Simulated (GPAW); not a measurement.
# Core-hole calculation of the N K edge in Cu3N (Pm-3m)

Aim: the near-edge shape at the N K edge of Cu3N (Pm-3m), and what the core hole does to it.

Method: X-ray absorption from dipole matrix elements to empty bands, plane-wave PAW PBE, in GPAW 26.7.0.

The database entry behind the starting cell differs from later determinations by our own check (0.1 to 0.3 % short, probably kX units), so it need not match the best structure at ambient conditions.

**1. The structure**

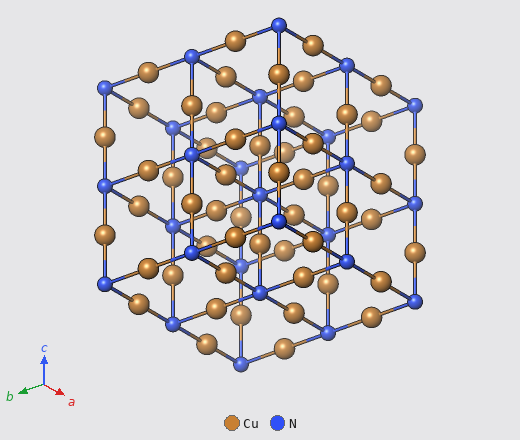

The starting structure, seen from a free direction (copper orange, nitrogen blue). 2×2×2 cells are drawn. Some periodic images of atoms are drawn too.

Coordinates:

```
Cu N
1.0
     3.80700    0.00000    0.00000
     0.00000    3.80700    0.00000
     0.00000    0.00000    3.80700
Cu N
3 1
Direct
  0.00000 0.00000 0.50000
  0.00000 0.50000 0.00000
  0.50000 0.00000 0.00000
  0.00000 0.00000 0.00000
```

**2. The field without a hole**

The ground state comes first: it tells whether the system has a gap, which decides how the excited electron is treated.

Contents of scf.py:

```python
import numpy as np
from ase import Atoms
from ase.parallel import parprint, paropen
from gpaw import GPAW, PW, FermiDirac, Mixer, MixerDif, setup_paths
from gpaw.test import gen
setup_paths.insert(0, '.')
gen('N', name='nch1s', xcname='PBE', corehole=(1, 0, 0), write_xml=True)
from gpaw.mpi import world
world.barrier()

atoms = Atoms('Cu3N',
    cell=[[3.807, 0, 0],
     [0, 3.807, 0],
     [0, 0, 3.807]],
    scaled_positions=[[0, 0, 0.5],
     [0, 0.5, 0],
     [0.5, 0, 0],
     [0, 0, 0]],
    pbc=True)
atoms.calc = calc = GPAW(legacy_gpaw=True, mode=PW(500, force_complex_dtype=True), xc='PBE', setups={3: 'nch1s'},
    kpts={'size': (7, 7, 7), 'gamma': True}, occupations=FermiDirac(0.05),
    charge=0, mixer=Mixer(0.1, 5, 50), maxiter=150,
    convergence={'density': 0.0001, 'eigenstates': 1e-6}, txt='scf.txt')
energy = atoms.get_potential_energy() + calc.get_reference_energy()
ef = calc.get_fermi_level()
out = dict(energy=energy, fermi=ef, forces=atoms.get_forces().tolist())
parprint(f'all-electron energy {energy:.4f} eV, Fermi level {ef:.4f} eV')
ev = np.array([[calc.get_eigenvalues(k, s) for k in range(len(calc.get_ibz_k_points()))] for s in range(calc.get_number_of_spins())])
out['homo'], out['lumo'], out['counts'] = ev[ev < ef].max(), ev[ev > ef].min(), sorted(set((ev < ef).sum((0, 2)).tolist()))
out['filled'] = (ev[:, 0] < ef).sum(1).tolist()
import json
with paropen('out.json', 'w') as f:
    json.dump(out, f)
```

On the command line:

```
> OMP_NUM_THREADS=1 mpirun -n 4 gpaw python scf.py
```

Numbers of over 12 decimals in the logs are rounded to 6 here.

Output:

```text
Input parameters:
  convergence: {density: 0.0001,
                eigenstates: 1e-06}
  kpts: {gamma: True,
         size: (7, 7, 7)}
  maxiter: 150
  mixer: {backend: pulay,
          beta: 0.1,
          method: separate,
          nmaxold: 5,
          weight: 50}
  mode: {ecut: 500.0,
         force_complex_dtype: True,
         name: pw}
  occupations: {fixmagmom: False,
                name: fermi-dirac,
                width: 0.05}
  setups: {3: nch1s}
  xc: PBE

Initialize ...

[... PAW data sets ...]

Reference energy: -136546.077121  # eV

Spin-paired calculation

[... convergence settings ...]
Symmetries present (total): 48
  [... symmetry matrices ...]

343 k-points: 7 x 7 x 7 Monkhorst-Pack grid
20 k-points in the irreducible part of the Brillouin zone
       k-points in crystal coordinates                weights
   0:     0.00000000    0.00000000    0.00000000          1/343
   1:     0.14285714    0.00000000    0.00000000          6/343
   2:     0.14285714    0.14285714    0.00000000         12/343
   3:     0.14285714    0.14285714    0.14285714          8/343
   4:     0.28571429    0.00000000    0.00000000          6/343
   5:     0.28571429    0.14285714    0.00000000         24/343
   6:     0.28571429    0.14285714    0.14285714         24/343
   7:     0.28571429    0.28571429    0.00000000         12/343
   8:     0.28571429    0.28571429    0.14285714         24/343
   9:     0.28571429    0.28571429    0.28571429          8/343
          ...
  19:     0.42857143    0.42857143    0.42857143          8/343

Wave functions: Plane wave expansion
  Cutoff energy: 500.000 eV
  Number of coefficients (min, max): 1365, 1418
  Pulay-stress correction: 0.000000 eV/Ang^3 (de/decut=0.000000)
  Using FFTW library
  Wavefunction extrapolation:
    Improved wavefunction reuse through dual PAW basis

Occupation numbers: Fermi-Dirac:
  width: 0.0500  # eV

Eigensolver
   Davidson(niter=2)

Densities:
  Coarse grid: 20*20*20 grid
  Fine grid: 40*40*40 grid
  Total Charge: 0.000000

Density mixing:
  Method: separate
  Backend: pulay
  Linear mixing parameter: 0.1
  old densities: 5
  Width of damping distribution: 1.1
  Damping of long wavelength oscillations: 50

[... Hamiltonian set-up ...]
Number of atoms: 4
Number of atomic orbitals: 31
Number of bands in calculation: 27
Number of valence electrons: 38
Bands to converge: occupied

... initialized

Initializing position-dependent things.

Density initialized from atomic densities
Creating initial wave functions:
  27 bands from LCAO basis set

Positions:
   0 Cu     0.000000    0.000000    1.903500    ( 0.0000,  0.0000,  0.0000)
   1 Cu     0.000000    1.903500    0.000000    ( 0.0000,  0.0000,  0.0000)
   2 Cu     1.903500    0.000000    0.000000    ( 0.0000,  0.0000,  0.0000)
   3 N      0.000000    0.000000    0.000000    ( 0.0000,  0.0000,  0.0000)

Unit cell:
           periodic     x           y           z      points  spacing
  1. axis:    yes    3.807000    0.000000    0.000000    20     0.1903
  2. axis:    yes    0.000000    3.807000    0.000000    20     0.1903
  3. axis:    yes    0.000000    0.000000    3.807000    20     0.1903

  Lengths:   3.807000   3.807000   3.807000
  Angles:   90.000000  90.000000  90.000000

Effective grid spacing dv^(1/3) = 0.1903

iter:   1   -21.854090
iter:   2   -18.876752   -1.40  -1.19
iter:   3   -17.675355   -1.28  -1.43
iter:   4   -17.579146   -2.14  -1.70
iter:   5   -17.553672   -3.41  -1.89
iter:   6   -17.528171   -2.95  -2.02
iter:   7   -17.527622   -4.00  -3.00
iter:   8   -17.527571c  -4.79  -3.13
iter:   9   -17.527556c  -4.43  -3.08
iter:  10   -17.527553c  -6.02c -3.74
iter:  11   -17.527557c  -6.62c -3.94
iter:  12   -17.527555c  -7.61c -4.09c

Converged after 12 iterations.

Dipole moment: (0.000000, 0.000000, 0.000000) |e|*Ang

Energy contributions relative to reference atoms: (reference = -136546.077121)

Kinetic:        -19.247111
Potential:      +12.748491
External:        +0.000000
XC:             -11.164629
Entropy (-ST):   -0.000009
Local:           +0.135698
SIC:             +0.000000
--------------------------
Free energy:    -17.527560
Extrapolated:   -17.527555

Showing only first 2 kpts
 Kpt  Band  Eigenvalues  Occupancy
  0    17      3.70293    2.00000
  0    18      3.75207    2.00000
  0    19      6.52643    0.00000
  0    20     10.85322    0.00000

  1    17      3.76275    2.00000
  1    18      3.76275    2.00000
  1    19      6.75411    0.00000
  1    20     10.00612    0.00000

Fermi level: 5.80603

Gap: 0.977 eV
Transition (v -> c):
  (s=0, k=19, n=18, [0.43, 0.43, 0.43]) -> (s=0, k=16, n=19, [0.43, 0.43, 0.00])
Direct/indirect transitions are different
Direct gap: 1.364 eV
Transition at: (s=0, k=18, n=18, [0.43, 0.43, 0.29])

Forces in eV/Ang:
  0 Cu    0.00000    0.00000    0.00000
  1 Cu    0.00000    0.00000    0.00000
  2 Cu    0.00000    0.00000    0.00000
  3 N     0.00000    0.00000    0.00000
Scalar-relativistic atomic PBE calculation for N (Nitrogen, Z=7)
Core hole in 1s state (1s occupation: 2.0)
300 radial gridpoints.
|------------------------------------------------|
|------------------------------------------------|
[... the atom generator's iteration count ...]

Energy contributions:
-------------------------
Kinetic:      +54.339986
XC:            -6.566540
Potential:   -102.225710
-------------------------
Total:        -54.452265

state      eigenvalue         ekin         rmax
-----------------------------------------------
1s^2.0 :   -14.137683    22.057244        0.148
2s^2.0 :    -0.682897     2.376541        1.013
2p^3.0 :    -0.260504     1.824138        0.974
-----------------------------------------------
(units: Bohr and Hartree)

Generating PAW setup
Kinetic energy of the core from tauc = 44.141722
Cutoffs:
rc(s)=1.140
rc(p)=1.000
rc(d)=1.090
rc(vbar)=1.120
rc(comp)=1.090
rc(nct)=1.140

Kinetic energy of the core states: 44.114489
Charge: 0.0
Core electrons: 2.0
Valence electrons: 5.0
Pseudo-core charge: 0.012446
Shape function alpha=8.417
Pseudo-electron charge 5.019651
state    eigenvalue         norm
--------------------------------
2s(2) :    -0.682897     1.073459
*s    :     0.317103
2p(3) :    -0.260504     0.953429
*p    :     0.739496
*d    :     0.000000
--------------------------------

Diagonalizing with gridspacing h=0.050

state   all-electron     PAW
-------------------------------
2s:      -0.682897    -0.683965
2p:      -0.260504    -0.262602
*d:                    0.047814
*f:                    0.075943
-------------------------------
all-electron energy -136563.6047 eV, Fermi level 5.8060 eV
```

The job ended after 4.5 s (4 MPI ranks of Arm Neoverse V2, shared host; peak memory 0.18 GiB).

The mesh shows a gap of 0.98 eV, so the hole is first treated in a charged cell, without the excited electron.

**3. Spectrum without a core hole, N atom 4**

Without a hole the spectrum is the empty density of states of the right symmetry on the absorber, weighted by matrix elements. It needs only the small cell and serves as the baseline. The data set with a hole of occupation 0 only carries the core orbital.

The absorber has 6 Cu at 1.90 Å (octahedral, site symmetry m-3m).

Contents of xas.py:

```python
import numpy as np
from ase import Atoms
from ase.parallel import parprint, paropen
from gpaw import GPAW, PW, FermiDirac, Mixer, MixerDif, setup_paths
from gpaw.test import gen
setup_paths.insert(0, '.')
gen('N', name='nch1s', xcname='PBE', corehole=(1, 0, 0), write_xml=True)
from gpaw.mpi import world
world.barrier()

atoms = Atoms('Cu3N',
    cell=[[3.807, 0, 0],
     [0, 3.807, 0],
     [0, 0, 3.807]],
    scaled_positions=[[0, 0, 0.5],
     [0, 0.5, 0],
     [0.5, 0, 0],
     [0, 0, 0]],
    pbc=True)
atoms.calc = calc = GPAW(legacy_gpaw=True, mode=PW(500, force_complex_dtype=True), xc='PBE', setups={3: 'nch1s'},
    kpts={'size': (7, 7, 7), 'gamma': True}, occupations=FermiDirac(0.02),
    charge=0, mixer=Mixer(0.1, 5, 50), maxiter=150,
    convergence={'density': 0.0001, 'eigenstates': 1e-6}, txt='scf.txt')
energy = atoms.get_potential_energy() + calc.get_reference_energy()
ef = calc.get_fermi_level()
out = dict(energy=energy, fermi=ef, forces=atoms.get_forces().tolist())
parprint(f'all-electron energy {energy:.4f} eV, Fermi level {ef:.4f} eV')
ev = np.array([[calc.get_eigenvalues(k, s) for k in range(len(calc.get_ibz_k_points()))] for s in range(calc.get_number_of_spins())])
out['homo'], out['lumo'], out['counts'] = ev[ev < ef].max(), ev[ev > ef].min(), sorted(set((ev < ef).sum((0, 2)).tolist()))
out['filled'] = (ev[:, 0] < ef).sum(1).tolist()

from ase.units import Ha
from gpaw.xas import dipole_matrix_elements
nb = int(calc.get_number_of_electrons() / 2) + 36
top = nb
nscf = calc.fixed_density(kpts={'size': (6, 6, 6), 'gamma': True},
    convergence={'eigenstates': 1.0}, txt='nscf.txt')
nscf.diagonalize_full_hamiltonian(nbands=nb)
cell = atoms.cell.array
ops = [cell.T @ U.T @ np.linalg.inv(cell.T) for U in nscf.wfs.kd.symmetry.op_scc]
filled = [19]  # bands filled in the ground state, by spin
E = np.arange(-25, 34, 0.1)
fwhm = np.interp(E, [4, 25], [0.9, 3.5])
Y, X, zero, highest = 0, 0, 1e9, 1e9
for spin in range(nscf.get_number_of_spins()):
    wfs = nscf.wfs
    A = dipole_matrix_elements(wfs.setups[3])
    eps = np.zeros((wfs.kd.nibzkpts, nb))
    d = np.zeros((3, A.shape[1], wfs.kd.nibzkpts, nb), complex)
    for kpt in wfs.kpt_u:
        if kpt.s == spin and 3 in kpt.P_ani:
            eps[kpt.k] = kpt.eps_n * Ha
            d[:, :, kpt.k] = (kpt.weight * wfs.nspins / 2) ** 0.5 * np.inner(A, kpt.P_ani[3])
    world.sum(eps)
    world.sum(d)
    T = np.einsum('amkn,bmkn->abkn', d, d.conj()).real
    T = sum(np.einsum('ai,ijkn,bj->abkn', R, T, R) for R in ops) / len(ops)
    empty = np.ones_like(eps, bool) & (np.arange(nb) >= filled[spin])
    zero, highest = min(zero, eps[empty].min()), min(highest, eps[:, top - 1].min())
    lines = [(eps, T, empty)] if spin == 0 else lines + [(eps, T, empty)]
for eps, T, empty in lines:
    f = np.einsum('aakn->akn', T).reshape(3, -1)
    x = eps.ravel() - zero
    w = np.interp(x, E, fwhm) / 2.35482
    g = np.exp(-0.5 * ((E[:, None] - x) / w) ** 2) / (w * (2 * np.pi) ** 0.5)
    Y = Y + (f * empty.ravel()) @ g.T
    X = X + (f * ~empty.ravel()) @ g.T
out.update(E=E.round(2).tolist(), xas=Y.tolist(), xes=X.tolist(), zero=zero, valid=highest - zero, nk=len(eps), nb=nb)
for i in range(0, len(E), 10):
    parprint(f'{E[i]:7.2f}', *(f'{v:10.3e}' for v in Y[:, i]))
import json
with paropen('out.json', 'w') as f:
    json.dump(out, f)
```

On the command line:

```
> OMP_NUM_THREADS=1 mpirun -n 4 gpaw python xas.py
```

Output:

```text
Input parameters:
  convergence: {density: 0.0001,
                eigenstates: 1e-06}
  kpts: {gamma: True,
         size: (7, 7, 7)}
  maxiter: 150
  mixer: {backend: pulay,
          beta: 0.1,
          method: separate,
          nmaxold: 5,
          weight: 50}
  mode: {ecut: 500.0,
         force_complex_dtype: True,
         name: pw}
  occupations: {fixmagmom: False,
                name: fermi-dirac,
[...]
*p    :     0.739496
*d    :     0.000000
--------------------------------

Diagonalizing with gridspacing h=0.050

state   all-electron     PAW
-------------------------------
2s:      -0.682897    -0.683965
2p:      -0.260504    -0.262602
*d:                    0.047814
*f:                    0.075943
-------------------------------
all-electron energy -136563.6047 eV, Fermi level 5.8036 eV
[...]
32.00  1.108e-04  1.108e-04  1.108e-04
  33.00  9.280e-05  9.280e-05  9.280e-05
[key lines of the parts left out:]
Converged after 12 iterations.
Dipole moment: (0.000000, 0.000000, 0.000000) |e|*Ang
Free energy:    -17.527559
Fermi level: 5.80363
```

Elapsed: 34 s, on 4 MPI ranks; peak memory 0.43 GiB; 2.2 min of CPU time.

The N K spectrum, N atom 4, no core hole (energy from the lowest empty level; intensity scaled to a mean of 1 over the first 20 eV):

```
E (eV)  intensity
  -2.0       0.00
  -0.5       0.00
   1.0       0.23
   2.5       1.64
   4.0       1.82
   5.5       0.88
   7.0       2.14
   8.5       0.88
  10.0       0.39
  11.5       0.32
  13.0       0.51
  14.5       0.80
  16.0       1.17
  17.5       1.16
  19.0       0.93
  20.5       0.74
  22.0       0.65
  23.5       0.60
  25.0       0.52
  26.5       0.45
  28.0       0.46
  29.5       0.59
  31.0       0.71
```

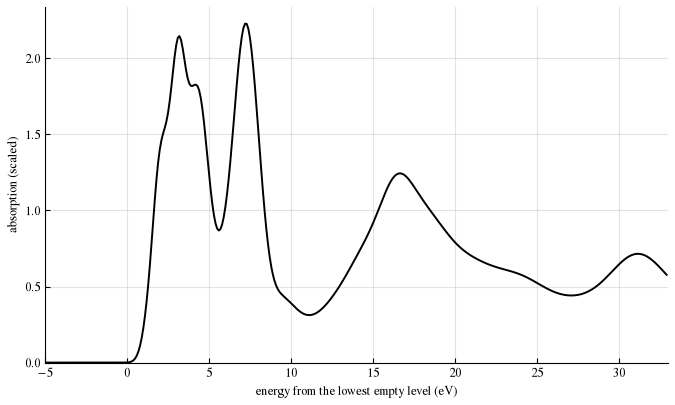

The N K edge, N atom 4, no core hole: main maxima at 3.2, 7.2 and 16.6 eV.

Main maxima below 24 eV (height): 3.2 eV (2.15), 7.2 eV (2.23) and 16.6 eV (1.24). A K edge sees empty p states on the absorber.

The same matrix elements for filled bands give the N K emission of N atom 4 (ground-state approximation; energy from the lowest empty level, largest value 1):

```csv
E (eV),emission
-24.0,0.00
-22.5,0.00
-21.0,0.00
-19.5,0.00
-18.0,0.00
-16.5,0.00
-15.0,0.00
-13.5,0.00
-12.0,0.00
-10.5,0.00
-9.0,0.00
-7.5,0.99
-6.0,0.86
-4.5,0.05
-3.0,0.07
-1.5,0.39
0.0,0.05
1.5,0.00
3.0,0.00
```

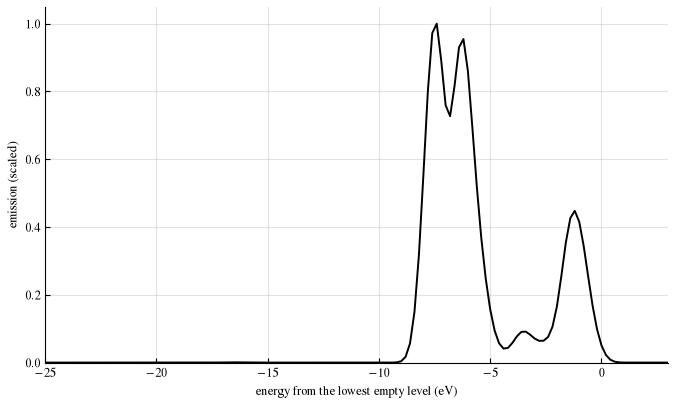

X-ray emission from the filled bands.

Emission maxima: -7.4 eV (1.00), -6.2 eV (0.95) and -1.2 eV (0.45).

**4. Reference energy of the supercell**

The photon energy needs a difference of total energies, so the cell and mesh of the coming hole run are first run without a hole.

Changes to scf.py since step 2:

```diff
@@ -10,13 +10,25 @@
 
-atoms = Atoms('Cu3N',
-    cell=[[3.807, 0, 0],
-     [0, 3.807, 0],
-     [0, 0, 3.807]],
-    scaled_positions=[[0, 0, 0.5],
-     [0, 0.5, 0],
-     [0.5, 0, 0],
-     [0, 0, 0]],
+atoms = Atoms('Cu12N4',
+    cell=[[3.807, 3.807, 3.807],
+     [-3.807, 3.807, -3.807],
+     [-3.807, 3.807, 3.807]],
+    scaled_positions=[[0, 0.75, 0.25],
+     [0.5, 0.25, 0.25],
+     [0, 0.25, 0.75],
+     [0.5, 0.75, 0.75],
+     [0.25, 0.25, 0],
+     [0.75, 0.75, 0],
+     [0.25, 0.75, 0.5],
+     [0.75, 0.25, 0.5],
+     [0.25, 0, 0.75],
+     [0.75, 0.5, 0.75],
+     [0.25, 0.5, 0.25],
+     [0.75, 0, 0.25],
+     [0, 0, 0],
+     [0.5, 0.5, 0],
+     [0, 0.5, 0.5],
+     [0.5, 0, 0.5]],
     pbc=True)
-atoms.calc = calc = GPAW(legacy_gpaw=True, mode=PW(500, force_complex_dtype=True), xc='PBE', setups={3: 'nch1s'},
-    kpts={'size': (7, 7, 7), 'gamma': True}, occupations=FermiDirac(0.05),
+atoms.calc = calc = GPAW(legacy_gpaw=True, mode=PW(500, force_complex_dtype=True), xc='PBE', setups={12: 'nch1s'},
+    kpts={'size': (4, 4, 4), 'gamma': True}, occupations=FermiDirac(0.02),
     charge=0, mixer=Mixer(0.1, 5, 50), maxiter=150,
```

On the command line:

```
> OMP_NUM_THREADS=1 mpirun -n 4 gpaw python scf.py
```

Output:

```text
Input parameters:
  convergence: {density: 0.0001,
                eigenstates: 1e-06}
  kpts: {gamma: True,
         size: (4, 4, 4)}
  maxiter: 150
  mixer: {backend: pulay,
          beta: 0.1,
          method: separate,
          nmaxold: 5,
          weight: 50}
  mode: {ecut: 500.0,
         force_complex_dtype: True,
         name: pw}
  occupations: {fixmagmom: False,
                name: fermi-dirac,
[...]
2s(2) :    -0.682897     1.073459
*s    :     0.317103
2p(3) :    -0.260504     0.953429
*p    :     0.739496
*d    :     0.000000
--------------------------------

Diagonalizing with gridspacing h=0.050

state   all-electron     PAW
-------------------------------
2s:      -0.682897    -0.683965
2p:      -0.260504    -0.262602
*d:                    0.047814
*f:                    0.075943
-------------------------------
all-electron energy -546254.3903 eV, Fermi level 5.6447 eV
[key lines of the parts left out:]
Converged after 12 iterations.
Dipole moment: (-0.000000, -0.000000, -0.000000) |e|*Ang
Free energy:    -70.082198
Fermi level: 5.64474
```

The job ended after 33 s (4 MPI ranks; peak memory 0.34 GiB; 2.2 min of CPU time).

Reference energy: -546254.390 eV with the cores included.

(Part 1 of 3 ends here.)

[Banner, clock and machine lines of the logs are left out without a mark of their own.]

[Logs are printed without paths, hosts, clocks, repeated set-up lines and the standing remarks that a program may print on its own settings, such as how far it seeks lower states.]

[Hosts, paths, dates, database ids (printed as entryN), source tags and the programs' standing remarks are cut or masked in the printed files.]

[Lists of maxima count a maximum above −3 eV only where it reaches 4 % of the highest in the window and stands out from its surroundings by 2 % of it (1.5 % where it reaches 55 %); shoulders and weaker maxima are passed over, and of the rest the first, up to two pre-edge ones and the few strongest are named.]
